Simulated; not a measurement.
# LaRh3C (Pm-3m): relaxation of cell and ions

What cell does LaRh3C (Pm-3m) relax to? The task is a relaxation of cell and ions, for LaRh3C (Pm-3m).

Computed with the Python package of the program. Level of theory: DFT LDA, plane waves, PAW.

### 1 Starting point

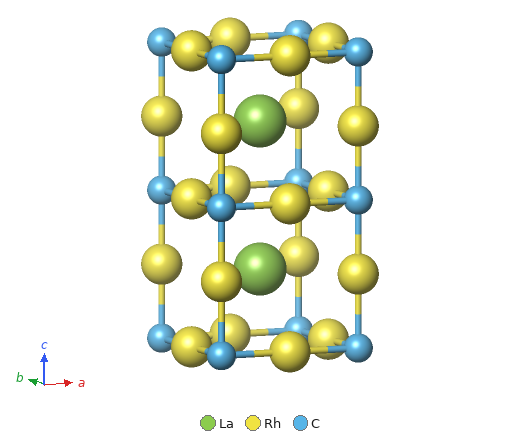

The starting structure, viewed slightly off an axis; lanthanum green, rhodium yellow, carbon blue. 1×1×2 cells are drawn. Atoms on cell faces are repeated.

No structure file is read: the coordinates are typed or built in the script.

### 2 The script

The input, vcrelax_larh3c.py:

```python
# -*- coding: utf-8 -*-
'''Relax cell and ions of LaRh3C.'''

from pathlib import Path

import dft as az
from ase.data import atomic_numbers
import numpy as np
from pymatgen.core import Lattice, Structure
from pymatgen.io.ase import AseAtomsAdaptor
import spglib

XC = 'LDA'
FILLING = 'methfessel_paxton'

def edges_and_angles(cell):
    cell = np.asarray(cell)
    a, b, c = np.linalg.norm(cell, axis=1)
    cosines = cell[1] @ cell[2] / (b * c), cell[0] @ cell[2] / (a * c), cell[0] @ cell[1] / (a * b)
    return (a, b, c, *np.degrees(np.arccos(cosines)))

pmg_structure = Structure(
    Lattice([(4.266945, 0.0, 0.0), (0.0, 4.266945, 0.0), (0.0, 0.0, 4.266945)]),
    ['La', 'Rh', 'Rh', 'Rh', 'C'],
    [
        (0.5, 0.5, 0.5),
        (0.5, 0.0, 0.0),
        (0.0, 0.5, 0.0),
        (0.0, 0.0, 0.5),
        (0.0, 0.0, 0.0),
    ],
)
cell = az.Crystal.from_ase(AseAtomsAdaptor.get_atoms(pmg_structure))

# part of the cell is held
base = (
    cell.calculation()
    .functional(XC)
    .basis(34 * az.Ry)
    .kpoints(6)
    .occupations(FILLING)
    .relax(max_steps=40, fix_cell=['a', 'angles'], stress_tolerance=0.1)
    .density()
    .electron_localization_function()
    .output_files(volumetric_format='npy')
    .density_of_states(energy_step=0.05, method='smearing', broadening_width=0.15, projected=True)
)
steps = []


def collect(event):
    if event['event'] == 'relax_step':
        steps.append(event['data'])


res = base.session().plan().execute(on_event=collect)
r = res.report
for s in steps:
    flag = '' if s['accepted'] else '  (rejected)'
    print('step %2d  E = %.5f eV  largest force component = %.4f eV/A%s' % (s['step'], s['lagrangian_ev'], s['allowed_force_max_ev_ang'], flag))

first, last = steps[0], steps[-1]
symbols = [site.symbol for site in res.lattice.sites]
print(f'energy gained {first["lagrangian_ev"] - last["lagrangian_ev"]:.4f} eV in {len(steps) - 1} steps')
for label, vectors in (('before', first['cell_ang']), ('after', res.lattice.cell_ang)):
    print(label, 'a b c (A) {:.4f} {:.4f} {:.4f}  angles {:.2f} {:.2f} {:.2f}'.format(*edges_and_angles(vectors)), f' V = {abs(np.linalg.det(vectors)):.3f} A^3')
print('final stress xx yy zz (GPa, compression positive):', np.round(np.diag(r['stress_gpa']), 3) + 0.0)

fractions = [site.position_frac for site in res.lattice.sites]
numbers = [atomic_numbers[s] for s in symbols]
for tolerance in (1e-3, 1e-2, 1e-1):
    print(f'space group at {tolerance} A:', spglib.get_spacegroup((res.lattice.cell_ang, fractions, numbers), symprec=tolerance))

print('atom   start x y z (A)              end x y z (A)')
for symbol, a, b in zip(symbols, first['positions_ang'], last['positions_ang']):
    print(f'{symbol:3s}', ' '.join(f'{v:8.4f}' for v in a), '  ', ' '.join(f'{v:8.4f}' for v in b))

change = np.array(last['positions_ang']) @ np.linalg.inv(last['cell_ang']) - np.array(first['positions_ang']) @ np.linalg.inv(first['cell_ang'])
moved = np.linalg.norm(change @ np.array(last['cell_ang']), axis=1)
print('displacement within the cell, strain taken out (A):', ' '.join(f'{s}:{d:.3f}' for s, d in zip(symbols, moved)))

for key in ('converged', 'n_iterations', 'n_electrons', 'n_kpoints', 'n_pw', 'n_symmetry_ops', 'free_energy_ev', 'fermi_energy_ev'):
    print(f'{key:18s} {r[key]}')

# ELF is 0.5 in a uniform gas and nears 1 where pairs localise
folder = Path(res.write_results('elf'))
elf = np.load(folder / 'elf.npy')
peak = np.unravel_index(elf.argmax(), elf.shape)
print(f'largest ELF {elf.max():.3f} at grid fractions', np.round(np.array(peak) / elf.shape, 3))
for level in (0.2, 0.5, 0.7, 0.8, 0.9):
    print(f'share of the cell with ELF over {level}: {np.mean(elf > level):.3f}')

# first and second moments of the projected d states
dos = res.density_of_states()
energy = np.asarray(dos.energies_ev) - dos.fermi_ev
window = (energy > -10) & (energy < 3)
for index, site in enumerate(res.projected_density_of_states().sites):
    for shell in site.shells:
        if shell.l == 2:
            g = sum(np.sum(part.g_bin_mean_per_ev, axis=0) for part in shell.curves)[window]
            if g.sum() > 1e-6:
                centre = (g * energy[window]).sum() / g.sum()
                width = np.sqrt((g * (energy[window] - centre) ** 2).sum() / g.sum())
                print(f'site {index} {site.species} {shell.label}: centre {centre:.3f} eV, rms width {width:.3f} eV')
```

### 3 Launch

The run is started by

```console
python vcrelax_larh3c.py
```

Standard output (excerpt; [...] marks lines left out):

```text
[...]
step  1  E = -25156.78891 eV  largest force component = 0.0000 eV/A
step  2  E = -25156.98000 eV  largest force component = 0.0000 eV/A
step  3  E = -25157.00311 eV  largest force component = 0.0000 eV/A
step  4  E = -25157.00397 eV  largest force component = 0.0000 eV/A
step  5  E = -25157.00267 eV  largest force component = 0.0000 eV/A
energy gained 0.2138 eV in 4 steps
before a b c (A) 4.2669 4.2669 4.2669  angles 90.00 90.00 90.00  V = 77.687 A^3
after a b c (A) 4.2669 4.1315 4.1315  angles 90.00 90.00 90.00  V = 72.834 A^3
final stress xx yy zz (GPa, compression positive): [-3.782 -0.069 -0.069]
space group at 0.001 A: P4/mmm (123)
space group at 0.01 A: P4/mmm (123)
space group at 0.1 A: P4/mmm (123)
atom   start x y z (A)              end x y z (A)
La    2.1335   2.1335   2.1335      2.1335   2.0658   2.0658
Rh    2.1335   0.0000   0.0000      2.1335   0.0000   0.0000
Rh    0.0000   2.1335   0.0000      0.0000   2.0658   0.0000
Rh    0.0000   0.0000   2.1335      0.0000   0.0000   2.0658
C     0.0000   0.0000   0.0000      0.0000   0.0000   0.0000
displacement within the cell, strain taken out (A): La:0.000 Rh:0.000 Rh:0.000 Rh:0.000 C:0.000
converged          True
n_iterations       5
n_electrons        66.0
n_kpoints          40
n_pw               1655
n_symmetry_ops     16
free_energy_ev     -25157.00267103004
fermi_energy_ev    19.434574585826514
largest ELF 0.829 at grid fractions [0.367 0.5   0.633]
share of the cell with ELF over 0.2: 0.780
share of the cell with ELF over 0.5: 0.208
share of the cell with ELF over 0.7: 0.097
share of the cell with ELF over 0.8: 0.025
share of the cell with ELF over 0.9: 0.000
site 0 La 5D: centre -0.177 eV, rms width 2.977 eV
site 1 Rh 4D: centre -2.522 eV, rms width 1.966 eV
site 2 Rh 4D: centre -2.607 eV, rms width 2.056 eV
site 3 Rh 4D: centre -2.607 eV, rms width 2.056 eV
```

(Warnings from the package without file and line.)

Run time: 40 s. Hardware: 1 thread of Arm Neoverse V1, shared host; peak memory 0.46 GiB.

### 4 The run's own record

From the engine's report, whether the script printed it or not:

| item | value |
| --- | --- |
| SCF cycles in all | 30 |
| k-points solved | 40 |
| plane waves | 1655 |
| bands | 40 |
| valence electrons | 66 |
| free energy (eV) | -25157.00267 |
| Fermi level (eV) | 19.435 |
| lowest empty less highest filled level on the mesh, by band count (eV) | -1.560 |
| pressure (GPa; positive when compressed) | -1.31 |

### 5 How the relaxation went

Step by step:

| step | energy from step 1 (eV/cell) | largest force component (eV/Å) | pressure (GPa) | volume (Å³) |
| --- | --- | --- | --- | --- |
| 1 | 0.0000 | 0.0000 | -13.09 | 77.69 |
| 2 | -0.1911 | 0.0000 | 3.50 | 71.32 |
| 3 | -0.2142 | 0.0000 | -2.05 | 73.09 |
| 4 | -0.2151 | 0.0000 | -1.29 | 72.83 |
| 5 | -0.2138 | 0.0000 | -1.31 | 72.83 |

Step 1 is the start. Step 5 repeats the geometry before it on a plane-wave basis chosen anew for that cell, so its energy need not be comparable with the rows above.

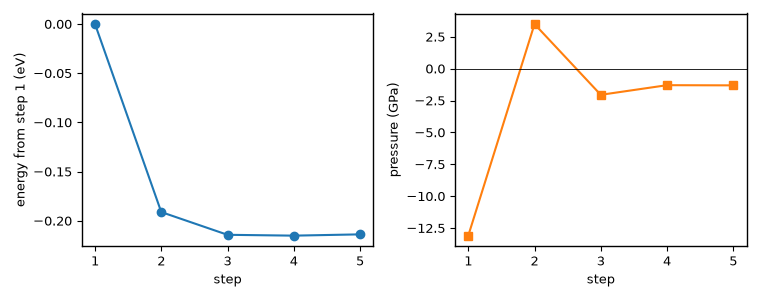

Energy and pressure along the relaxation.

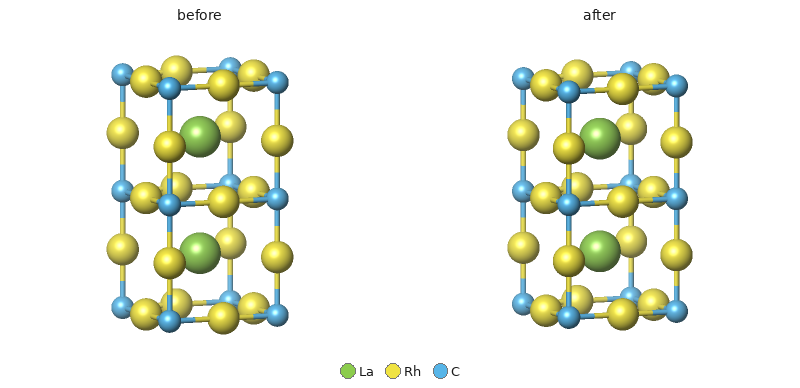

Before and after, at one scale.

|  | before | after | change |
| --- | --- | --- | --- |
| a (Å) | 4.267 | 4.267 | 0.0 % |
| b (Å) | 4.267 | 4.132 | -3.2 % |
| c (Å) | 4.267 | 4.132 | -3.2 % |
| volume (Å³/atom) | 15.54 | 14.57 | -6.2 % |
| shortest distance (Å) | 2.133 | 2.066 | -3.2 % |
| space group (0.01 Å) | Pm-3m | P4/mmm | changed |

### 6 The density of states that the run wrote

From dos.tsv among the run's results, states per cell in windows of 2 eV from the Fermi level (on a coarse mesh the curve is spiky, and it ends where the bands solved end):

| from | to | states |
| --- | --- | --- |
| -10 | -8 | 0.02 |
| -8 | -6 | 3.59 |
| -6 | -4 | 5.59 |
| -4 | -2 | 15.53 |
| -2 | 0 | 7.35 |
| 0 | 2 | 4.99 |
| 2 | 4 | 8.92 |

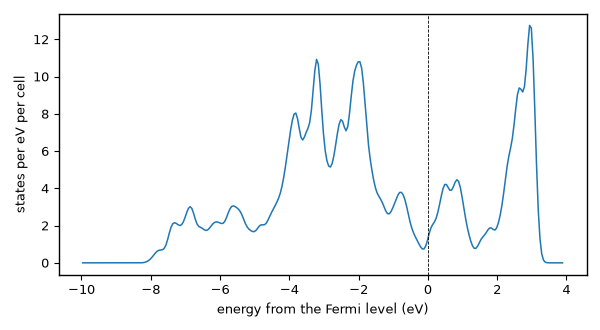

Density of states.

### 7 Fields in real space

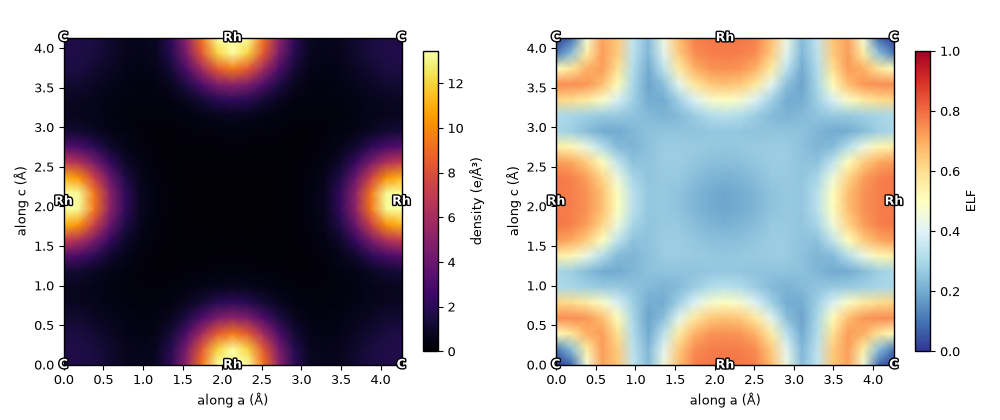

Density (left) and ELF (right) in a lattice plane of the grid's cell (edges 4.27 and 4.13 Å, at 0.000 of the third edge), which holds Rh and C. Only atoms in the plane are labelled; the density scale stops at 13.45 e/Å³. Both are smooth fields of the valence electrons: close to the nuclei they are not physical.

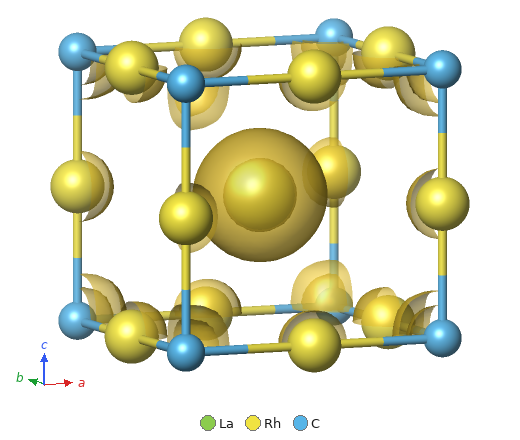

Surface of ELF = 0.69, drawn in one cell.

The highest ELF values outside the cores: 0.75 in the shell around C, 0.6 Å from C.

### 8 The command-line twin

Run from a file, the same calculation prints its log.

The input, input.yaml:

```yaml
crystal:
  lattice:
    - [4.266945, 0.0, 0.0]
    - [0.0, 4.266945, 0.0]
    - [0.0, 0.0, 4.266945]
  atoms:
    - { symbol: La, position: [0.5, 0.5, 0.5] }
    - { symbol: Rh, position: [0.5, 0.0, 0.0] }
    - { symbol: Rh, position: [0.0, 0.5, 0.0] }
    - { symbol: Rh, position: [0.0, 0.0, 0.5] }
    - { symbol: C, position: [0.0, 0.0, 0.0] }
basis:
  ecutwfc: 462.5935661818
kpoints:
  mp_grid: { grid: [6, 6, 6] }
hamiltonian:
  xc: lda
scf:
  occupations: { method: methfessel_paxton }
relax:
  max_steps: 40
  cell: { stress_tol: 0.1, fix: [a, angles] }
output:
  write_density: true
  volumetric_format: npy
  elf: true
  dos: { de: 0.05, method: { smearing: { sigma: 0.15 } }, projected: true }
```

The run is started by

```console
dft run input.yaml --threads 1 --pin off --max-ram 3072MiB --backend cpu --events-out ev --progress --plain --runs-dir out
```

Standard output (excerpt; [...] marks lines left out):

```text
Warning: crystal.symmetry: narrowed to the stabiliser of the fixed cell quantities (relax.cell.fix) — unitary ops 48 → 16. The narrowing is safe, since a smaller group never makes results wrong: the run goes on under it, on as many k-points as the starting group would need, or more. [...]
Warning: RAYON_NUM_THREADS=1 ignored (pool sized by the plan → 1); use --threads N
[...]
La: projections on atomic orbitals take those of the free atom [Kr 4d10] 4f0 5s2 5p6 5d1 6s2, of charge +0.00 (hamiltonian.pseudopotentials.projection_atoms); the dataset's partial waves leave at most 1.9e-5 of an orbital's norm unspanned inside its sphere
[...]
Pseudopotentials: kind: paw
Pseudopotential: La, paw, valence charge 11, recommended cutoff 420 eV (normal), La.paw
Pseudopotential: Rh, paw, valence charge 17, recommended cutoff 420 eV (normal), Rh.paw
Pseudopotential: C, paw, valence charge 4, recommended cutoff 420 eV (normal), C.paw
Functional definition: SPW92
[...]
Crystal: 5 atoms, lattice volume = 77.687 Å³
[...]
  atom   3  Rh     0.00000000    -0.00000000    -0.00000000
  atom   4  Rh    -0.00000000     0.00000000     0.00000000
  atom   5  C     -0.00000000     0.00000000     0.00000000
[...]
--- Stress (GPa, compression-positive) ---
       -3.781823      -0.000000      -0.000000
       -0.000000      -0.069415      -0.000000
       -0.000000      -0.000000      -0.069415
  P = ⅓ Tr σ = -1.3069 GPa (-13.069 kbar)
--- Band table (eV; the first three rows and the last of 40) ---
[...]
--- Relaxed structure (4 steps of the walk, 4 accepted, 1 SCFs on fresh bases) ---
  F+E_penalty+E_count = -25157.00267103 eV   max|allowed force component| = 8.386e-29 eV/Å   (the final SCF, on the basis selected at the relaxed cell)
  cell:  # Å, volume = 72.8339 Å³
    - [4.266945, 4.864266814395941e-128, 0.0]
    - [4.864266814395941e-128, 4.131505139703012, 0.0]
    - [0.0, 0.0, 4.131505139703012]
  atoms:
    - { symbol: La, position: [0.5, 0.5000000000000001, 0.5000000000000001] }
    - { symbol: Rh, position: [0.5, 0.0, 0.0] }
    - { symbol: Rh, position: [3.385202898754109e-36, 0.5000000000000001, 0.0] }
    - { symbol: Rh, position: [3.385202898772069e-36, 0.0, 0.5000000000000001] }
    - { symbol: C, position: [3.385202898745129e-36, 7.71174356832923e-180, 0.0] }
```

Wall time 39 s (1 thread of Arm Neoverse V1, shared host); peak memory 0.42 GiB.

Script and command line differ by 0.000 meV in the energy.

### 9 Outcome

| quantity | value |
| --- | --- |
| free energy | -25157.0027 eV (-5031.4005 eV/atom) |
| moves of the relaxation | 3 |
| energy gained (ahead of the last change of basis) | 43.0 meV/atom |
| last largest force component | 0.0000 eV/Å |
| relaxed conventional cell | a = 4.132 Å, b = 4.132 Å, c = 4.267 Å, α = 90.00°, β = 90.00°, γ = 90.00° |
| space group at the end | P4/mmm |
| highest ELF outside the cores | 0.75, in the shell around C |

The volume shrank by 6.2 % over 3 moves, and within 0.02 Å the space group became P4/mmm. Held cell parameters can themselves lower the symmetry. Notes:
- Forces vanish by symmetry, so the ions can't move, and the end may be a saddle.
- Part of the cell is held or a pressure is applied, so the end point needn't be the zero-pressure lattice.
- For a metal this k-point mesh is coarse: on a finer one energies can move by several to tens of meV an atom and pressures by half a GPa or more, differences at one mesh by less.
- The zero of the levels is a convention of the potentials, so an absolute Fermi energy is no work function.
- Projections exist only for the shells that the potentials hold, and samples at single energies can miss narrow peaks.
- Energies along a relaxation are free energies. Rows at an unchanged volume are solved on a plane-wave basis chosen afresh for that cell, so the energy jumps there and such rows are no steps of the walk.
- The cell relaxed to the group P4/mmm; tensors and edges are in the axes of the typed cell.
- Grid values close to the nuclei reflect the PAW or pseudopotential construction, not the all-electron fields.
- The structure comes from a database of computed cells and needn't be a stable or known phase.
- The computed bands are complete only to about 2.9 eV above the Fermi level; beyond that the density of states is undercounted.
- A band centre counts only the states inside the window taken.
